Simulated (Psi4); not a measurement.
# O2 (oxygen): a chain of runs

Aim: a structure relaxation (U-r2SCAN-3c/def2-mTZVPP), then the harmonic vibrations, then a single-point energy (UCCSD(T)/def2-TZVP) of O2 (oxygen). 

The results are computed with Psi4 1.11.

**Measured values to compare with.**

From Huber and Herzberg, Constants of Diatomic Molecules, for the gas: bond length 1.20752 Å.

How close the calculation comes is told below.

### 1 The system as given

The species is O2 (2 atoms), meant as a triplet with charge 0. SMILES: `O=O`. Geometry: relaxed at GFN2-xTB. The run starts from this shape.

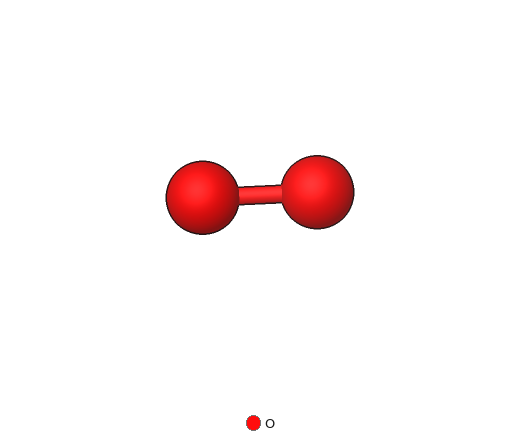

The structure, seen from a chosen angle (oxygen red).

### 2 A structure relaxation at U-r2SCAN-3c/def2-mTZVPP (density fitting) (run 1)

run.py

```python
import psi4

psi4.set_memory(1600000000)
psi4.set_num_threads(1)
psi4.core.set_output_file('run.log', False)

geom = psi4.geometry("""
0 3
O      0.516930    -0.167240     0.266250
O     -0.516930     0.167240    -0.266250
symmetry c1
""")

options = {'reference': 'uks', 'geom_maxiter': 60}
psi4.set_options(options)

energy_value, wavefunction = psi4.optimize("r2scan-3c", return_wfn=True)
print('E =', round(energy_value, 9))
print(geom.to_string(dtype='xyz', units='Angstrom'))
for k, v in sorted(psi4.core.scalar_variables().items()):
    print(f'{k:45s} {v:18.10f}')
```

On the command line:

```sh
$ python run.py
```

run.log, shortened:

```text
[...]
  Running in c1 symmetry.
[...]
  Nuclear repulsion =   27.987630519836703
[...]
  Multiplicity = 3
[...]
  Nalpha       = 9
  Nbeta        = 7
[...]
    Number of basis functions: 48
[...]
   @DF-UKS iter   1:  -150.29632625868771   -3.07037e-01   5.07618e-03 DIIS/ADIIS
[...]
   @DF-UKS iter   6:  -150.31697045462627   -1.36424e-12   2.69229e-09 DIIS
[...]
   @S^2 Observed:                2.009352145E+00
[...]
    Orbital Energies [Eh]
    ---------------------
    Alpha Occupied:
       1A    -19.113517     2A    -19.113451     3A     -1.267071
       4A     -0.804601     5A     -0.524047     6A     -0.524047
       7A     -0.518539     8A     -0.272539     9A     -0.272539
    Alpha Virtual:
      10A      0.132233    11A      0.250751    12A      0.302921
      13A      0.368387    14A      0.368387    15A      0.425637
      16A      0.425657    17A      0.436835    18A      0.499637
      19A      0.499637    20A      0.640005    21A      0.640005
      22A      0.669533    23A      0.669538    24A      0.696391
      25A      0.961623    26A      0.961623    27A      1.002282
[...]
  @DF-UKS Final Energy:  -150.31697045462627
   => Energetics <=
    Nuclear Repulsion Energy =             27.9931102130756067
    One-Electron Energy =                -261.7854822173727598
    Two-Electron Energy =                 100.4528690469939249
    DFT Exchange-Correlation Energy =     -16.9786580160120373
    Empirical Dispersion Energy =           0.0011905186890045
    VV10 Nonlocal Energy =                  0.0000000000000000
    Total Energy =                       -150.3169704546262722
[...]
 Multipole Moments:
 ------------------------------------------------------------------------------------
     Multipole            Electronic (a.u.)      Nuclear  (a.u.)        Total (a.u.)
 ------------------------------------------------------------------------------------
 L = 1.  Multiply by 2.5417464519 to convert [e a0] to [Debye]
 Dipole X            :          0.0000000            0.0000000            0.0000000
 Dipole Y            :          0.0000000            0.0000000            0.0000000
 Dipole Z            :          0.0000000            0.0000000            0.0000000
 Magnitude           :                                                    0.0000000
[...]
  -Total Gradient:
     Atom            X                  Y                   Z
    ------   -----------------  -----------------  -----------------
       1        0.000094880719    -0.000000000000    -0.000000000000
       2       -0.000094880719     0.000000000000     0.000000000000
[...]
    Final optimized geometry and variables:
    Molecular point group: c1
    Full point group: D_inf_h
    Geometry (in Angstrom), charge = 0, multiplicity = 3:
    O            0.604922804667     0.000000000000    -0.000000000000
    O           -0.604922804667    -0.000000000000     0.000000000000
```

Standard output:

```text
Some dependencies such as QCElemental have not yet finished migration to pydantic v2. If issues are encountered please downgrade pydantic or upgrade QCElemental as appropriate
Optimizer: Optimization complete!
E = -150.316970455
2
0 3 O2
O                     0.604922804667     0.000000000000     0.000000000000
O                    -0.604922804667     0.000000000000     0.000000000000

CURRENT ENERGY                                   -150.3169704546
CURRENT REFERENCE ENERGY                         -150.3169704546
DD SOLVATION ENERGY                                 0.0000000000
DFT FUNCTIONAL TOTAL ENERGY                      -150.3181609733
DFT TOTAL ENERGY                                 -150.3169704546
DFT VV10 ENERGY                                     0.0000000000
DFT XC ENERGY                                     -16.9786580160
DISPERSION CORRECTION ENERGY                       -0.0000800186
GRID ELECTRONS ALPHA                                8.9999995346
GRID ELECTRONS BETA                                 6.9999999398
GRID ELECTRONS TOTAL                               15.9999994744
NUCLEAR REPULSION ENERGY                           27.9931102131
ONE-ELECTRON ENERGY                              -261.7854822174
OPTIMIZATION ITERATIONS                             2.0000000000
PCM POLARIZATION ENERGY                             0.0000000000
PE ENERGY                                           0.0000000000
R2SCAN3C DISPERSION CORRECTION ENERGY              -0.0000800186
SCF ITERATION ENERGY                             -150.3169704546
SCF ITERATIONS                                      6.0000000000
SCF TOTAL ENERGY                                 -150.3169704546
TWO-ELECTRON ENERGY                               100.4528690470
XC GRID RADIAL POINTS                              75.0000000000
XC GRID SPHERICAL POINTS                          302.0000000000
XC GRID TOTAL POINTS                            42978.0000000000
```

Wall time 6.9 s (1 thread of Intel Xeon 6975P-C (Granite Rapids), shared host); peak memory 0.37 GiB.

### 3 The harmonic vibrations at U-r2SCAN-3c/def2-mTZVPP (density fitting) (run 2)

o2.inp

```
memory 1.6 GB

molecule m {
  0 3
  O      0.97666526    -0.31597544     0.50304131
  O     -0.97666526     0.31597544    -0.50304131
  units au
  symmetry c1
}

set {
  reference                  uks
  t                          600.0
  rotational_symmetry_number 2
}

e_tot, wfn = freq('r2scan-3c', return_wfn=True)
```

On the command line:

```sh
$ psi4 -i o2.inp -o o2.out -n 1
```

o2.out, shortened:

```text
[...]
  Running in c1 symmetry.
[...]
  Nuclear repulsion =   27.993103753572868
[...]
  Multiplicity = 3
[...]
  Nalpha       = 9
  Nbeta        = 7
[...]
    Number of basis functions: 48
[...]
   @DF-UKS iter   1:  -150.29631512837199   -3.06557e-01   5.07790e-03 ADIIS/DIIS
[...]
   @DF-UKS iter   8:  -150.31697045472666   -2.35048e-11   8.22930e-09 DIIS
[...]
   @S^2 Observed:                2.009352154E+00
[...]
  @DF-UKS Final Energy:  -150.31697045472666
   => Energetics <=
    Nuclear Repulsion Energy =             27.9930953830786429
    One-Electron Energy =                -261.7854543233835329
    Two-Electron Energy =                 100.4528554500301993
    DFT Exchange-Correlation Energy =     -16.9786574849412126
    Empirical Dispersion Energy =           0.0011905204892357
    VV10 Nonlocal Energy =                  0.0000000000000000
    Total Energy =                       -150.3169704547266576
[...]
 Multipole Moments:
 ------------------------------------------------------------------------------------
     Multipole            Electronic (a.u.)      Nuclear  (a.u.)        Total (a.u.)
 ------------------------------------------------------------------------------------
 L = 1.  Multiply by 2.5417464519 to convert [e a0] to [Debye]
 Dipole X            :         -0.0000000            0.0000000           -0.0000000
 Dipole Y            :         -0.0000000            0.0000000           -0.0000000
 Dipole Z            :         -0.0000000           -0.0000000           -0.0000000
 Magnitude           :                                                    0.0000000
[...]
  -Total Gradient:
     Atom            X                  Y                   Z
    ------   -----------------  -----------------  -----------------
       1        0.000095836697     0.000000000000     0.000000074113
       2       -0.000095836698    -0.000000000000    -0.000000074113
[...]
  ==> Harmonic Vibrational Analysis <==
[...]
  Freq [cm^-1]                1613.4504
[...]
  IR activ [km/mol]             0.0000
[...]
  Total E_0, Enthalpy at 0 [K]                                                         -150.31329474 [Eh]
[...]
  Total H, Enthalpy at  600.00 [K]                                                     -150.30648768 [Eh]
[...]
  Total G, Gibbs energy at  600.00 [K]                                                 -150.35817590 [Eh]
[...]
```

Run time: 16 s. Hardware: 1 thread of Intel Xeon 6975P-C (Granite Rapids), shared host; peak memory 0.37 GiB.

### 4 The energy at UCCSD(T)/def2-TZVP (run 3)

job.inp

```
memory 1600 mb

molecule mol {
  0 3
  O      0.516829    -0.167207     0.266198
  O     -0.516829     0.167207    -0.266198
  units angstrom
  symmetry c1
}

set {
  basis def2-TZVP
  reference uhf
  scf_type pk
  num_frozen_docc 2
}

energy('ccsd(t)')
print_variables()
```

On the command line:

```sh
$ psi4 -i job.inp -o job.out -n 1
```

job.out, shortened:

```text
[...]
  Running in c1 symmetry.
[...]
  Nuclear repulsion =   27.993103646163188
[...]
  Multiplicity = 3
[...]
  Nalpha       = 9
  Nbeta        = 7
[...]
    Number of basis functions: 62
[...]
   @UHF iter   1:  -149.63824840764397   -7.43581e-01   4.75579e-03 DIIS/ADIIS
[...]
   @UHF iter  10:  -149.68282698522577   -6.30962e-12   4.92498e-09 DIIS
[...]
   @S^2 Observed:                2.045872855E+00
[...]
    Orbital Energies [Eh]
    ---------------------
    Alpha Occupied:
       1A    -20.755209     2A    -20.754551     3A     -1.714325
       4A     -1.206892     5A     -0.843391     6A     -0.843391
       7A     -0.765101     8A     -0.558998     9A     -0.558998
    Alpha Virtual:
      10A      0.333903    11A      0.471469    12A      0.513472
      13A      0.513472    14A      0.577587    15A      0.618363
      16A      0.618363    17A      0.642213    18A      0.897795
      19A      1.446527    20A      1.446527    21A      1.536156
      22A      1.536156    23A      1.856188    24A      1.856188
      25A      2.097274    26A      2.377289    27A      2.377289
[...]
  @UHF Final Energy:  -149.68282698522577
   => Energetics <=
    Nuclear Repulsion Energy =             27.9931036461631884
    One-Electron Energy =                -261.5198049219616792
    Two-Electron Energy =                  83.8438742905727423
    Total Energy =                       -149.6828269852257449
  UHF NO Occupations:
  HONO-2 :    7  A 1.9909319
  HONO-1 :    8  A 1.0000000
[...]
 Multipole Moments:
 ------------------------------------------------------------------------------------
     Multipole            Electronic (a.u.)      Nuclear  (a.u.)        Total (a.u.)
 ------------------------------------------------------------------------------------
 L = 1.  Multiply by 2.5417464519 to convert [e a0] to [Debye]
 Dipole X            :          0.0000000            0.0000000            0.0000000
 Dipole Y            :          0.0000000            0.0000000            0.0000000
 Dipole Z            :          0.0000000            0.0000000            0.0000000
 Magnitude           :                                                    0.0000000
[...]
      * MP2 total energy                      = -150.115057131707601
[...]
      * CCSD total energy                     = -150.117230366962474
[...]
      * CCSD(T) total energy                     = -150.134864408470094
[...]
```

Wall time 8.7 s (1 thread of Intel Xeon 6975P-C (Granite Rapids), shared host); peak memory 0.37 GiB.

### 5 Summary of results

| quantity | value |
| --- | --- |
| run 1, U-r2SCAN-3c/def2-mTZVPP: total energy at the end | -150.31697 Eh |
| run 1, U-r2SCAN-3c/def2-mTZVPP: dipole moment | 0.00 D |
| run 1, U-r2SCAN-3c/def2-mTZVPP: HOMO energy (highest over α and β) | -7.42 eV |
| run 1, U-r2SCAN-3c/def2-mTZVPP: LUMO energy (lowest over α and β) | -4.04 eV |
| run 1, U-r2SCAN-3c/def2-mTZVPP: bond length | 1.210 Å |
| run 1, U-r2SCAN-3c/def2-mTZVPP: ⟨S²⟩ | 2.009 |
| run 2, U-r2SCAN-3c/def2-mTZVPP: harmonic wavenumber | 1613 cm⁻¹ |
| run 2, U-r2SCAN-3c/def2-mTZVPP: zero-point energy | 9.7 kJ/mol |
| run 2, U-r2SCAN-3c/def2-mTZVPP: ideal-gas entropy at 600 K (symmetry number 2 as used) | 54.1 cal/(mol K) |
| run 3, UCCSD(T)/def2-TZVP: total energy | -150.13486 Eh |
| run 3, UCCSD(T)/def2-TZVP: HOMO energy (Hartree–Fock orbitals) (highest over α and β) | -15.21 eV |
| run 3, UCCSD(T)/def2-TZVP: LUMO energy (Hartree–Fock orbitals) (lowest over α and β) | 2.77 eV |
| run 3, UCCSD(T)/def2-TZVP: correlation energy (2 core orbitals frozen) | -452.0 mEh |
| run 3, UCCSD(T)/def2-TZVP: (T) correction | -17.63 mEh |
| run 3, UCCSD(T)/def2-TZVP: ⟨S²⟩ of the reference determinant | 2.046 |
| run 3, UCCSD(T)/def2-TZVP: T1 diagnostic | 0.024 |

**Reading.** The optimisation (run 1, U-r2SCAN-3c/def2-mTZVPP) took 2 steps and changed the energy by -0.000 eV. At U-r2SCAN-3c/def2-mTZVPP: The measured bond length is 1.208 Å (Huber and Herzberg, Constants of Diatomic Molecules); the computed value is 0.002 Å (0.2 %) too high. The one mode (run 2, U-r2SCAN-3c/def2-mTZVPP) is real, so the shape is a minimum at this level. The triples (run 3, UCCSD(T)/def2-TZVP) make up 3.9 % of the correlation energy.
